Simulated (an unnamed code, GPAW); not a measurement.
# Locating the muon in KZnF3

Positive muons stop in KZnF3. The zero-field polarisation below is simulated for a site relaxed by PBE, from the dipoles of the nearest spin-1/2 nuclei alone.

Zero field, powder, muon with the nuclei of the cluster table alone, static positions. The muon polarisation, P(t) by time:

| time (μs) | muon polarisation, P(t) |
| --- | --- |
| 0 | 1 |
| 1 | 0.133 |
| 2 | 0.663 |
| 3 | 0.258 |
| 4 | 0.240 |
| 5 | 0.571 |
| 6 | 0.0809 |
| 7 | 0.817 |
| 8 | 0.153 |
| 9 | 0.663 |
| 10 | 0.333 |
| 11 | 0.385 |
| 12 | 0.594 |
| 13 | 0.305 |
| 14 | 0.591 |
| 15 | 0.197 |

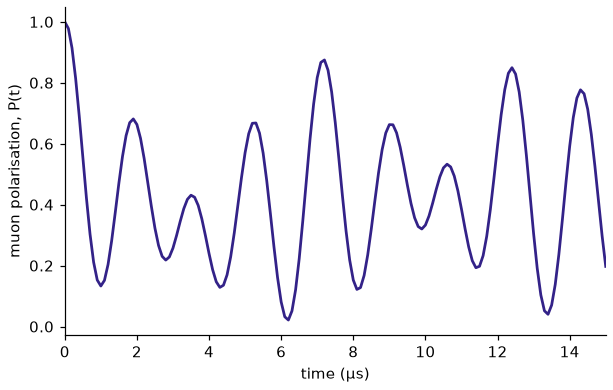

Muon polarisation, P(t) against time.

**Question.** Which nuclei are coupled to the muon, and how far away are they?

The cluster is ¹⁹F at 1.15 Å and ¹⁹F at 1.15 Å. The muon's nearest atoms: F 1.15 Å, F 1.15 Å, Zn 2.07 Å, K 2.46 Å. Other geometries may fit nearly as well.

Cost of the run (unnamed code, relaxation of atoms, PBE, K4Zn4HF12, 21 atoms, charge +1, k-mesh 2×2×2, cutoff 420 eV): 39 s of wall time on 4 threads of Arm Neoverse V1, shared host.

[Hosts, paths, dates, database ids (printed as entryN), source tags and the programs' standing remarks are cut or masked in the printed files.]
